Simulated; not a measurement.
**Charge state +1 of Mg_i (10-fold void) in LiMgVO4 (Cmcm)**

How does the lattice of LiMgVO4 (Cmcm) respond to Mg_i (10-fold void) at charge +1, and which states lie at the filling edge? The model is a cell of 56 host atoms with 1 Mg put in.

Main program and level: unnamed code; plane-wave PAW DFT, PBEsol; relaxation and single points of a defect supercell at fixed charge in a uniform background.

**1. The structure**

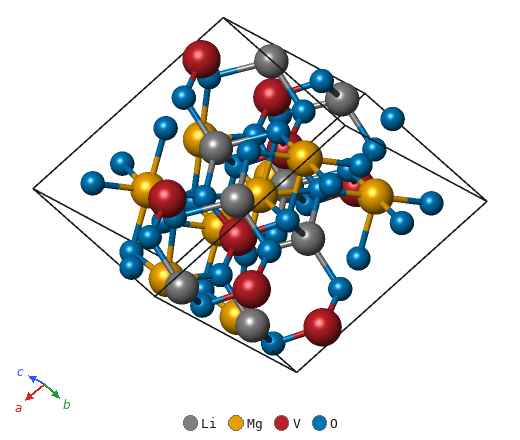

The cell as given, from a free direction (lithium grey, magnesium orange, vanadium red, oxygen blue). Bonds to atoms that aren't drawn are left out. Some periodic images of atoms are drawn too.

The cell holds 57 atoms: 8 Li, 9 Mg, 8 V and 32 O. Its edges and angles: a = 10.594 Å, b = 8.385 Å, c = 10.248 Å, α = 68.5°, β = 47.4°, γ = 64.1°. It derives from LiMgVO4 (space group Cmcm). Nearest the centre at fractional (0.512, 0.488, 0.488): Mg57 at 0.00 Å, V18 at 2.00 Å, V23 at 2.00 Å, O45 at 2.00 Å, O31 at 2.00 Å, Li2 at 2.09 Å, Li7 at 2.09 Å, O52 at 2.18 Å. The cell carries charge +1.

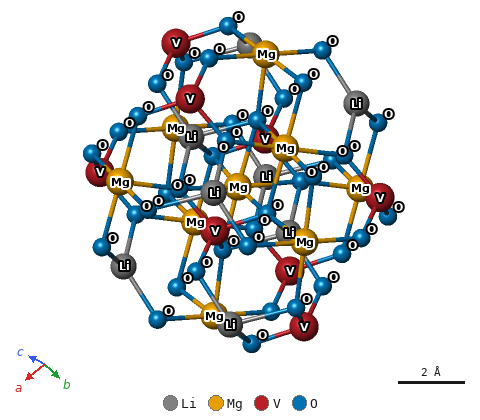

The atoms within 5 Å of the centre.

Screening for the image-charge correction: ε∞ = (3.63, 3.69, 3.60), ε0 = (12.15, 8.58, 7.38), from a response run on this crystal (DFPT, PBEsol) at that run's own cell.

The cell's shortest repeat is 8.4 Å.

The total moment is held at 1 μB.

**2. Geometry, PBEsol**

Each atom starts 0.05 Å or so off its site in a random direction: a symmetric start keeps its symmetry, and would miss off-centre moves and Jahn–Teller distortions. Forces are taken at one point at (¼, ¼, ¼). The cell holds 1 electron fewer than the neutral one, with a uniform background that keeps it neutral on the whole. The electron count is odd, so at least one spin is unpaired; this run locks the moment at 1 μB.

Input file qp1_M1.relax/input.yaml:

```yaml
crystal:
  lattice:
    - [0.0, 8.5717248, 6.22503206]
    - [5.61714234, 0.0, 6.22503206]
    - [5.61714234, 8.5717248, 0.0]
  atoms:
    - { symbol: Li, position: [0.4561773, 0.2938227, 0.2061773] }
    - { symbol: Li, position: [0.4561773, 0.2938227, 0.7061773] }
    - { symbol: Li, position: [0.9561773, 0.7938227, 0.2061773] }
    - { symbol: Li, position: [0.9561773, 0.7938227, 0.7061773] }
    - { symbol: Li, position: [0.0438227, 0.2061773, 0.2938227] }
    - { symbol: Li, position: [0.0438227, 0.2061773, 0.7938227] }
    - { symbol: Li, position: [0.5438227, 0.7061773, 0.2938227] }
    - { symbol: Li, position: [0.5438227, 0.7061773, 0.7938227] }
    - { symbol: Mg, position: [0.0, 0.5, 0.0] }
    - { symbol: Mg, position: [0.0, 0.5, 0.5] }
    - { symbol: Mg, position: [0.5, 0.0, 0.0] }
    - { symbol: Mg, position: [0.5, 0.0, 0.5] }
    - { symbol: Mg, position: [0.25, 0.75, 0.25] }
    - { symbol: Mg, position: [0.25, 0.75, 0.75] }
    - { symbol: Mg, position: [0.75, 0.25, 0.25] }
    - { symbol: Mg, position: [0.75, 0.25, 0.75] }
    - { symbol: V, position: [0.30234376, 0.44765624, 0.05234376] }
    - { symbol: V, position: [0.30234376, 0.44765624, 0.55234376] }
    - { symbol: V, position: [0.80234376, 0.94765624, 0.05234376] }
    - { symbol: V, position: [0.80234376, 0.94765624, 0.55234376] }
    - { symbol: V, position: [0.19765624, 0.05234376, 0.44765624] }
    - { symbol: V, position: [0.19765624, 0.05234376, 0.94765624] }
    - { symbol: V, position: [0.69765624, 0.55234376, 0.44765624] }
    - { symbol: V, position: [0.69765624, 0.55234376, 0.94765624] }
    - { symbol: O, position: [0.35567399, 0.61446977, 0.38553023] }
    - { symbol: O, position: [0.35567399, 0.61446977, 0.88553023] }
    - { symbol: O, position: [0.85567399, 0.11446977, 0.38553023] }
    - { symbol: O, position: [0.85567399, 0.11446977, 0.88553023] }
    - { symbol: O, position: [0.25754378, 0.99245622, 0.26235582] }
    - { symbol: O, position: [0.25754378, 0.99245622, 0.76235582] }
    - { symbol: O, position: [0.75754378, 0.49245622, 0.26235582] }
    - { symbol: O, position: [0.75754378, 0.49245622, 0.76235582] }
    - { symbol: O, position: [0.24245622, 0.50754378, 0.23764418] }
    - { symbol: O, position: [0.24245622, 0.50754378, 0.73764418] }
    - { symbol: O, position: [0.74245622, 0.00754378, 0.23764418] }
    - { symbol: O, position: [0.74245622, 0.00754378, 0.73764418] }
    - { symbol: O, position: [0.36446977, 0.10567399, 0.39432601] }
    - { symbol: O, position: [0.36446977, 0.10567399, 0.89432601] }
    - { symbol: O, position: [0.86446977, 0.60567399, 0.39432601] }
    - { symbol: O, position: [0.86446977, 0.60567399, 0.89432601] }
    - { symbol: O, position: [0.14432601, 0.88553023, 0.11446977] }
    - { symbol: O, position: [0.14432601, 0.88553023, 0.61446977] }
    - { symbol: O, position: [0.64432601, 0.38553023, 0.11446977] }
    - { symbol: O, position: [0.64432601, 0.38553023, 0.61446977] }
    - { symbol: O, position: [0.48764418, 0.26235582, 0.49245622] }
    - { symbol: O, position: [0.48764418, 0.26235582, 0.99245622] }
    - { symbol: O, position: [0.98764418, 0.76235582, 0.49245622] }
    - { symbol: O, position: [0.98764418, 0.76235582, 0.99245622] }
    - { symbol: O, position: [0.01235582, 0.23764418, 0.00754378] }
    - { symbol: O, position: [0.01235582, 0.23764418, 0.50754378] }
    - { symbol: O, position: [0.51235582, 0.73764418, 0.00754378] }
    - { symbol: O, position: [0.51235582, 0.73764418, 0.50754378] }
    - { symbol: O, position: [0.13553023, 0.39432601, 0.10567399] }
    - { symbol: O, position: [0.13553023, 0.39432601, 0.60567399] }
    - { symbol: O, position: [0.63553023, 0.89432601, 0.10567399] }
    - { symbol: O, position: [0.63553023, 0.89432601, 0.60567399] }
    - { symbol: Mg, position: [0.512065, 0.487935, 0.487935] }
  host:
    repeats: [1, 1, 1]
    atoms:
      - { symbol: Li, position: [0.4561773, 0.2938227, 0.2061773] }
      - { symbol: Li, position: [0.4561773, 0.2938227, 0.7061773] }
      # ... 54 more atoms of the perfect host
total_charge: 1
basis:
  ecutwfc: 420
  xc_grid: 2
hamiltonian:
  xc: pbesol
kpoints:
  mp_grid: { grid: [1, 1, 1], shift: [0.25, 0.25, 0.25] }
magnetization:
  spin_polarized: true
  initial_magnetization: 1
  spin_locking: { lock_magnetization: hard }
scf:
  occupations: { method: fixed }
  max_iter: 60
output:
  forces: true
  charged_corrections:
    epsilon: [3.63, 3.69, 3.6]
    static_epsilon: [12.15, 8.58, 7.38]
    defect_position: [0.512065, 0.487935, 0.487935]
relax:
  f_tol: 0.02
  max_steps: 80
  random_displacement: { amplitude: 0.05, seed: 1095 }
checkpoint:
  write: "../qp1_M1.relax.run"
  compress: false
  write_wavefunctions: true
  write_every: 100000
```

Command:

```bash
> dft run input.yaml --threads 4 --pin off --max-ram 7536MiB --backend cpu --events-out ev --progress --plain --runs-dir out
```

Numbers of over 12 decimals in the logs are rounded to 6 here.

The log of the run:

```text
[... repeated set-up lines and file paths are left out, and long positions are rounded to six places ...]
Engine: dft, aarch64-unknown-linux-gnu
Pseudopotentials: kind: paw
Pseudopotential: Li, paw, valence charge 3, recommended cutoff 420 eV (normal), Li.paw
Pseudopotential: Mg, paw, valence charge 10, recommended cutoff 420 eV (normal), Mg.paw
Pseudopotential: V, paw, valence charge 13, recommended cutoff 420 eV (normal), V.paw
Pseudopotential: O, paw, valence charge 6, recommended cutoff 420 eV (normal), O.paw
Functional definition: PBEsol
  exchange = pbesol_x
  correlation = pbesol_c
Crystal: 57 atoms, lattice volume = 599.453 Å³
Basis set: ecut = 420 eV, 11639 PW (Γ), exchange–correlation on 144×120×144 points (8 copies of the dense FFT grid, shifted against one another)
Bands: 262, of which v1, the nominal top of the filled ones, is band 205 counted from 1 (204 counted from 0)
Symmetry: 1 space group operations
k-points: 1
Non-local potential: Li, projectors of the file, l = 0: 3, l = 1: 2, l = 2: 1
Non-local potential: Mg, projectors of the file, l = 0: 3, l = 1: 2, l = 2: 1
Non-local potential: V, projectors of the file, l = 0: 3, l = 1: 2, l = 2: 3, l = 3: 1
Non-local potential: O, projectors of the file, l = 0: 2, l = 1: 2, l = 2: 1
PAW form: soft (Blöchl's): semilocal exchange-correlation on the pseudo side does not see the compensation charge
PAW frozen core: Mg, regenerated for the run's functional, and the local potential with it (the file was generated under x = pbe(κ = 0.804, μ = 0.219515), c = pbe(β = 0.066725))
PAW frozen core: V, regenerated for the run's functional, and the local potential with it (the file was generated under x = pbe(κ = 0.804, μ = 0.219515), c = pbe(β = 0.066725))
PAW frozen core: O, regenerated for the run's functional, and the local potential with it (the file was generated under x = pbe(κ = 0.804, μ = 0.219515), c = pbe(β = 0.066725))
PAW one-centre angular grid: Li, 110 points (default); XC on 64 Gauss nodes
PAW one-centre angular grid: Mg, 110 points (default); XC on 64 Gauss nodes
PAW one-centre angular grid: V, 590 points (default); XC on 64 Gauss nodes
PAW one-centre angular grid: O, 110 points (default); XC on 64 Gauss nodes
Initial density: superposition of atomic densities (chi_scale 0.1, normalization cell, long waves kept (reshape's long-wave potential 0.36 eV rms))
Starting moments: Σ|m| = 1 μB on 57 of 57 sites
Initial wavefunctions: pseudopotential atomic-orbital guess
Functional: x = pbesol(κ = 0.804, μ = 0.123457), c = pbesol(β = 0.046)
SCF iter   1: F=—  HF=-59939.858044 eV  |F-HF|=—  |Δ(HF+E_count)|=         —  Δρ=6.60e-2 (↑6.60e-2 ↓6.03e-2)  dr2=1.31e2  dr2_m=4.28e-1  M=1.000 μB ∫|m|=1.057 μB  β_m=0.30  ethr=3.10e-3  ⟨swp⟩=5.0  Hψ=1518  notcnv=0  defer=82
preconditioner: auto → Resta (q_TF=auto, 2.560 Å⁻¹)  ε∞=5.8  [insulator: Δε(μ)=0.207 eV  Ē_g=11.144 eV  n_scr=174 (ndim 8)  ℏωp=24.3 eV  f_vac=0.000  ε∞_Penn≈5.8]
spin=Collinear: Resta preconditioning applied to the charge; magnetization (m = ρ↑ − ρ↓) channel mixes plain (no charge-response kernel on spin).
SCF iter   2: F=—  HF=-59929.305208 eV  |F-HF|=—  |Δ(HF+E_count)|=    1.06e1  Δρ=3.86e-2 (↑3.86e-2 ↓3.80e-2)  dr2=3.08e1  dr2_m=4.87e-1  M=1.000 μB ∫|m|=1.061 μB  β_m=0.28  ethr=3.10e-3  ⟨swp⟩=3.0  Hψ=945  notcnv=0  defer=110
SCF iter   3: F=—  HF=-59925.630651 eV  |F-HF|=—  |Δ(HF+E_count)|=    3.67e0  Δρ=2.69e-2 (↑2.69e-2 ↓2.21e-2)  dr2=1.31e1  dr2_m=4.80e-1  M=1.000 μB ∫|m|=1.079 μB  β_m=0.42  ethr=3.10e-3  ⟨swp⟩=3.0  Hψ=867  notcnv=0  defer=106
SCF iter   4: F=—  HF=-59925.207932 eV  |F-HF|=—  |Δ(HF+E_count)|=   4.23e-1  Δρ=3.03e-2 (↑3.03e-2 ↓1.58e-2)  dr2=1.52e1  dr2_m=6.18e-1  M=1.000 μB ∫|m|=1.119 μB  β_m=0.41  ethr=3.10e-3  ⟨swp⟩=3.0  Hψ=1081  notcnv=0  defer=106
SCF iter   5: F=—  HF=-59923.910854 eV  |F-HF|=—  |Δ(HF+E_count)|=    1.30e0  Δρ=2.11e-2 (↑2.11e-2 ↓6.67e-3)  dr2=5.37e0  dr2_m=5.47e-1  M=1.000 μB ∫|m|=1.201 μB  β_m=0.49  ethr=3.10e-3  ⟨swp⟩=2.0  Hψ=864  notcnv=0  defer=108
SCF iter   6: F=—  HF=-59923.619280 eV  |F-HF|=—  |Δ(HF+E_count)|=   2.92e-1  Δρ=5.10e-3 (↑5.10e-3 ↓3.72e-3)  dr2=5.44e-1  dr2_m=9.56e-3  M=1.000 μB ∫|m|=1.126 μB  β_m=0.51  ethr=1.31e-3  ⟨swp⟩=2.5  Hψ=492  notcnv=0  defer=109
SCF iter   7: F=—  HF=-59923.630715 eV  |F-HF|=—  |Δ(HF+E_count)|=   1.14e-2  Δρ=1.38e-2 (↑1.38e-2 ↓1.49e-3)  dr2=1.95e0  dr2_m=2.54e-1  M=1.000 μB ∫|m|=1.185 μB  β_m=0.70  ethr=1.33e-4  ⟨swp⟩=2.5  Hψ=622  notcnv=0  defer=111  recentre
SCF iter   8: F=—  HF=-59923.679101 eV  |F-HF|=—  |Δ(HF+E_count)|=   4.84e-2  Δρ=1.63e-2 (↑1.63e-2 ↓2.88e-3)  dr2=2.83e0  dr2_m=3.64e-1  M=1.000 μB ∫|m|=1.208 μB  β_m=0.50  ethr=1.33e-4  ⟨swp⟩=2.5  Hψ=717  notcnv=0  defer=112
SCF iter   9: F=—  HF=-59923.652683 eV  |F-HF|=—  |Δ(HF+E_count)|=   2.64e-2  Δρ=1.56e-2 (↑1.56e-2 ↓6.99e-4)  dr2=2.53e0  dr2_m=3.33e-1  M=1.000 μB ∫|m|=1.211 μB  β_m=0.49  ethr=1.33e-4  ⟨swp⟩=2.0  Hψ=554  notcnv=0  defer=110
SCF iter  10: F=—  HF=-59923.616815 eV  |F-HF|=—  |Δ(HF+E_count)|=   3.59e-2  Δρ=8.98e-3 (↑8.98e-3 ↓5.32e-4)  dr2=8.40e-1  dr2_m=1.08e-1  M=1.000 μB ∫|m|=1.165 μB  β_m=0.41  ethr=1.33e-4  ⟨swp⟩=2.5  Hψ=426  notcnv=0  defer=109
SCF iter  11: F=—  HF=-59923.610081 eV  |F-HF|=—  |Δ(HF+E_count)|=   6.73e-3  Δρ=2.92e-3 (↑2.92e-3 ↓2.88e-4)  dr2=8.87e-2  dr2_m=1.18e-2  M=1.000 μB ∫|m|=1.146 μB  β_m=0.41  ethr=1.33e-4  ⟨swp⟩=2.0  Hψ=421  notcnv=0  defer=109
SCF iter  12: F=—  HF=-59923.609763 eV  |F-HF|=—  |Δ(HF+E_count)|=   3.18e-4  Δρ=1.14e-3 (↑1.14e-3 ↓1.90e-4)  dr2=1.28e-2  dr2_m=1.89e-3  M=1.000 μB ∫|m|=1.146 μB  β_m=0.46  ethr=2.17e-5  ⟨swp⟩=2.0  Hψ=423  notcnv=0  defer=110
SCF iter  13: F=—  HF=-59923.610053 eV  |F-HF|=—  |Δ(HF+E_count)|=   2.91e-4  Δρ=7.07e-4 (↑7.07e-4 ↓1.43e-4)  dr2=5.20e-3  dr2_m=6.82e-4  M=1.000 μB ∫|m|=1.150 μB  β_m=0.43  ethr=3.13e-6  ⟨swp⟩=2.0  Hψ=489  notcnv=0  defer=109
SCF iter  14: F=—  HF=-59923.610849 eV  |F-HF|=—  |Δ(HF+E_count)|=   7.95e-4  Δρ=1.01e-3 (↑1.01e-3 ↓7.63e-5)  dr2=1.06e-2  dr2_m=1.38e-3  M=1.000 μB ∫|m|=1.151 μB  β_m=0.37  ethr=1.27e-6  ⟨swp⟩=1.0  Hψ=471  notcnv=0  defer=106
SCF iter  15: F=—  HF=-59923.610776 eV  |F-HF|=—  |Δ(HF+E_count)|=   7.26e-5  Δρ=3.02e-4 (↑3.02e-4 ↓2.62e-5)  dr2=9.44e-4  dr2_m=1.24e-4  M=1.000 μB ∫|m|=1.151 μB  β_m=0.35  ethr=1.27e-6  ⟨swp⟩=1.0  Hψ=419  notcnv=0  defer=106
SCF iter  16: F=—  HF=-59923.610780 eV  |F-HF|=—  |Δ(HF+E_count)|=   4.08e-6  Δρ=3.24e-4 (↑3.24e-4 ↓1.31e-5)  dr2=1.09e-3  dr2_m=1.42e-4  M=1.000 μB ∫|m|=1.151 μB  β_m=0.30  ethr=2.31e-7  ⟨swp⟩=1.0  Hψ=419  notcnv=0  defer=107
[...]
SCF iter   3: F=—  HF=-59929.479806 eV  |F-HF|=—  |Δ(HF+E_count)|=   1.30e-3  Δρ=1.75e-4 (↑1.75e-4 ↓9.88e-5)  dr2=3.75e-4  dr2_m=3.55e-5  M=1.000 μB ∫|m|=1.214 μB  β_m=0.27  ethr=6.72e-7  ⟨swp⟩=2.0  Hψ=701  notcnv=0  defer=106
SCF iter   4: F=—  HF=-59929.479785 eV  |F-HF|=—  |Δ(HF+E_count)|=   2.17e-5  Δρ=5.29e-5 (↑5.29e-5 ↓4.15e-5)  dr2=4.01e-5  dr2_m=2.43e-6  M=1.000 μB ∫|m|=1.214 μB  β_m=0.36  ethr=9.16e-8  ⟨swp⟩=2.0  Hψ=790  notcnv=0  defer=99
SCF iter   5: F=—  HF=-59929.480584 eV  |F-HF|=—  |Δ(HF+E_count)|=   8.00e-4  Δρ=1.87e-5 (↑1.87e-5 ↓1.36e-5)  dr2=6.45e-6  dr2_m=2.09e-7  M=1.000 μB ∫|m|=1.214 μB  β_m=0.33  ethr=9.81e-9  ⟨swp⟩=2.5  Hψ=834  notcnv=0  defer=97
SCF iter   6: F=—  HF=-59929.480584 eV  |F-HF|=—  |Δ(HF+E_count)|=   5.96e-7  Δρ=1.39e-5 (↑1.39e-5 ↓7.07e-6)  dr2=1.98e-6  dr2_m=2.13e-7  M=1.000 μB ∫|m|=1.214 μB  β_m=0.56  ethr=1.58e-9  ⟨swp⟩=2.0  Hψ=745  notcnv=0  defer=97
SCF iter   7: F=—  HF=-59929.480584 eV  |F-HF|=—  |Δ(HF+E_count)|=   8.95e-8  Δρ=7.22e-6 (↑7.22e-6 ↓4.03e-6)  dr2=6.02e-7  dr2_m=5.77e-8  M=1.000 μB ∫|m|=1.214 μB  β_m=0.65  ethr=4.84e-10  ⟨swp⟩=2.0  Hψ=683  notcnv=0  defer=97
SCF iter   8: F=—  HF=-59929.480584 eV  |F-HF|=—  |Δ(HF+E_count)|=   2.69e-8  Δρ=3.05e-6 (↑3.05e-6 ↓1.43e-6)  dr2=1.13e-7  dr2_m=1.16e-8  M=1.000 μB ∫|m|=1.214 μB  β_m=0.64  ethr=1.47e-10  ⟨swp⟩=2.0  Hψ=618  notcnv=0  defer=97
iter 9 did not close the SCF: its close was put off for a magnetic moment that had not settled (scf_convergence_deferred on its scf_iter line)
SCF iter   9: F=-59929.480584 eV  HF=-59929.480584 eV  |F-HF|=8.63e-8  |Δ(HF+E_count)|=   7.31e-9  Δρ=2.50e-6 (↑2.50e-6 ↓1.47e-6)  dr2=9.86e-8  dr2_m=5.87e-9  M=1.000 μB ∫|m|=1.214 μB  β_m=0.51  ethr=2.44e-11  ⟨swp⟩=3.0  Hψ=1242  notcnv=0
iter 10 did not close the SCF: its close was put off for a magnetic moment that had not settled (scf_convergence_deferred on its scf_iter line)
SCF iter  10: F=-59929.480584 eV  HF=-59929.480584 eV  |F-HF|=9.01e-9  |Δ(HF+E_count)|=   5.69e-9  Δρ=1.01e-6 (↑1.01e-6 ↓3.36e-7)  dr2=1.20e-8  dr2_m=1.35e-9  M=1.000 μB ∫|m|=1.214 μB  β_m=0.53  ethr=2.41e-11  ⟨swp⟩=2.0  Hψ=1148  notcnv=0
iter 11 did not close the SCF: its close was put off for a magnetic moment that had not settled (scf_convergence_deferred on its scf_iter line)
SCF iter  11: F=-59929.480584 eV  HF=-59929.480584 eV  |F-HF|=5.04e-8  |Δ(HF+E_count)|=   1.56e-9  Δρ=2.25e-6 (↑2.25e-6 ↓2.89e-7)  dr2=5.55e-8  dr2_m=6.29e-9  M=1.000 μB ∫|m|=1.214 μB  β_m=0.38  ethr=2.94e-12  ⟨swp⟩=1.0  Hψ=1153  notcnv=0  recentre
SCF iter  12: F=-59929.480584 eV  HF=-59929.480584 eV  |F-HF|=4.53e-9  |Δ(HF+E_count)|=  9.97e-10  Δρ=6.87e-7 (↑6.87e-7 ↓1.14e-7)  dr2=5.47e-9  dr2_m=6.22e-10  M=1.000 μB ∫|m|=1.214 μB  ethr=2.94e-12  ⟨swp⟩=1.0  Hψ=965  notcnv=0
SCF 16 converged in 12 iterations: F = -59929.480584 eV  dr2 = 5.47e-9
relax step  16: F+E_penalty+E_count = -59929.48058369 eV  Δ(F+E_penalty+E_count) = -1.010e-4 eV  max|allowed force component| = 1.128e-2 eV/Å  Δτ_max = 0.0038 Å  (12 SCF iters, accepted)
NSCF: frozen V_eff on 1 k-points
the band table was solved once a step of the walk had ended and its energy, with any forces and stress, was formed, with the checks that follow a solve (2147 applications of the Hamiltonian). They found nothing against the state; [...]
SCF converged after 12 iterations
Stability checked in part: among states of this total moment the steps that led to this state did not find it unstable. No probe was made; neither looks for a lower state of another moment (fixed_total_moment; see scf.lower_state_search)
Magnetization: 1.0000 μB (205.0000 up, 204.0000 down)
Absolute magnetization: 1.2177 μB (∫|ρ↑−ρ↓|, with the PAW one-centre terms)
Spin contamination: 0.0072 ħ² per cell (⟨S²⟩ above its minimum at these occupations)
Per-site moments (μB) at R_I (Å): [(7.444142429105734e-6, 0.795004), (0.00138376, 0.761509), (0.000534969, 0.763417), [... 54 left out ...]
Free energy (F): -59929.480584 eV
Harris-Foulkes:  -59929.480584 eV  (|F-HF|=4.53e-9)
Internal energy: -59929.480584 eV  (E = F + TS)
E sigma→0 (E₀):  -59929.480584 eV
Fermi energy:    8.520384 (↑ 8.520384, ↓ 5.482245) eV
--- Per-component energies (eV) ---
  E_band       = -6037.098173
  E_kinetic    = 9167.695735
  E_local      = -37392.012668  (includes V_loc(G=0)·N_el)
  E_nonlocal   = 1751.661236
  E_hartree    = 14108.944841
  E_xc         = -3716.045476
  E_vxc        = -4762.915428  (∫ρ·V_xc dr)
  E_paw        = -16232.484065  (= ΣΔE_a)
  E_vpaw       = -3019.497529  (= ΣTr[D̂ρ^β])
  E_aug_tail   = 0.080831  (compensation charges beyond the density's cutoff)
  E_ewald      = -27620.177424
  E_core_change = 2.856406  (= ΣΔE_core)
  E_smearing   = -0.000000  (= −TS)
  E_closure    = 0.000000  (closes the sum)
  E_deformation_potential = 16.083486  (in the stress; not in F)
  Σ components = -59929.480584   (vs F -59929.480584, Δ=0.00e0)
--- Forces (eV/Å), atoms counted from 1 ---
  atom   1  Li     0.00133444    -0.00159945    -0.00039831
  atom   2  Li     0.00160704     0.00086186     0.00053371
  [... 4 atoms left out ...]
  atom   7  Li     0.00124688     0.00283700    -0.00282326
  [... 10 atoms left out ...]
  atom  18  V      0.00372621     0.00743792     0.01112569
  [... 4 atoms left out ...]
  atom  23  V      0.00521465     0.01127680     0.00176736
  [... 1 atom left out ...]
  atom  25  O     -0.00041853    -0.00411426    -0.00827792
  [... 5 atoms left out ...]
  atom  31  O     -0.00799670    -0.00469822     0.00115266
  [... 2 atoms left out ...]
  atom  34  O     -0.00409746    -0.00665924    -0.00537740
  [... 10 atoms left out ...]
  atom  45  O     -0.00252251    -0.00036724    -0.00445816
  [... 6 atoms left out ...]
  atom  52  O     -0.00070445     0.00099870     0.00274182
  [... 4 atoms left out ...]
  atom  57  Mg     0.00131703     0.00292147     0.00213174
  max |Σ_I F_I| component: 3.63e-5 eV/Å
--- Charged-cell corrections in eV (Makov–Payne, q = +1.000 e, ε = [12.150, 8.580, 7.380]) ---
  F (periodic)     = -59929.480584  (uncorrected; the corrections below are reported, never added to it)
  E_corr1          = +0.266744  (monopole, q²α_M/2ε̄L, of the cell on which ε is isotropic)
  F Makov-Payne    = -59929.213839  (F + E_corr1; no measured alignment; for a localised charge, not one spread in a band: unchecked)
  no potential alignment in this run, which stands beside a crystal: run the host's input off dft write-host-input, and read the two finished runs by dft place-levels (neither reads a slab, a wire or a sheet, whose cell leaves a vacuum)
--- Band table (eV) ---
  k-point 0 ↑: bands = ["-67.1632", "-66.4383", "-66.4313", "-66.4027", [... 254 left out ...] "15.7280", "15.8250", "15.9318", "16.1595"]
  k-point 0 ↓: bands = ["-67.1611", "-66.4380", "-66.4311", "-66.4027", [... 254 left out ...] "15.7498", "15.8418", "15.9518", "16.1823"]
--- Relaxed structure (16 steps of the walk, 13 accepted, 0 SCFs on fresh bases) ---
  F+E_penalty+E_count = -59929.48058369 eV   max|allowed force component| = 1.128e-2 eV/Å
  atoms:
    - { symbol: Li, position: [0.467133, 0.289007, 0.204583] }
    - { symbol: Li, position: [0.410706, 0.322351, 0.797772] }
    [... 4 atoms left out ...]
    - { symbol: Li, position: [0.467140, 0.799322, 0.322689] }
    [... 10 atoms left out ...]
    - { symbol: V, position: [0.267646, 0.433465, 0.567654] }
    [... 4 atoms left out ...]
    - { symbol: V, position: [0.729336, 0.568103, 0.433896] }
    [... 1 atom left out ...]
    - { symbol: O, position: [0.347844, 0.605395, 0.403498] }
    [... 5 atoms left out ...]
    - { symbol: O, position: [0.770799, 0.480122, 0.266923] }
    [... 2 atoms left out ...]
    - { symbol: O, position: [0.256875, 0.495645, 0.729693] }
    [... 10 atoms left out ...]
    - { symbol: O, position: [0.481182, 0.266884, 0.479364] }
    [... 6 atoms left out ...]
    - { symbol: O, position: [0.515651, 0.729956, 0.496063] }
    [... 4 atoms left out ...]
    - { symbol: Mg, position: [0.517384, 0.482404, 0.481302] }
```

The job ended after 6 min (4 threads of Arm Neoverse V1, shared host; peak memory 2 GiB).

(Continued in part 2 of 2.)

[Logs are printed without paths, hosts, clocks, repeated set-up lines and the standing remarks that a program may print on its own settings, such as how far it seeks lower states.]

[Hosts, paths, dates, database ids (printed as entryN), source tags and the programs' standing remarks are cut or masked in the printed files.]

[A defect's name tells the site on which it was built; relaxed atoms can leave that site.]

[For some hosts the program warned that the k-mesh of the response run may be too coarse for force constants and the static dielectric constant; such warnings are not shown here.]
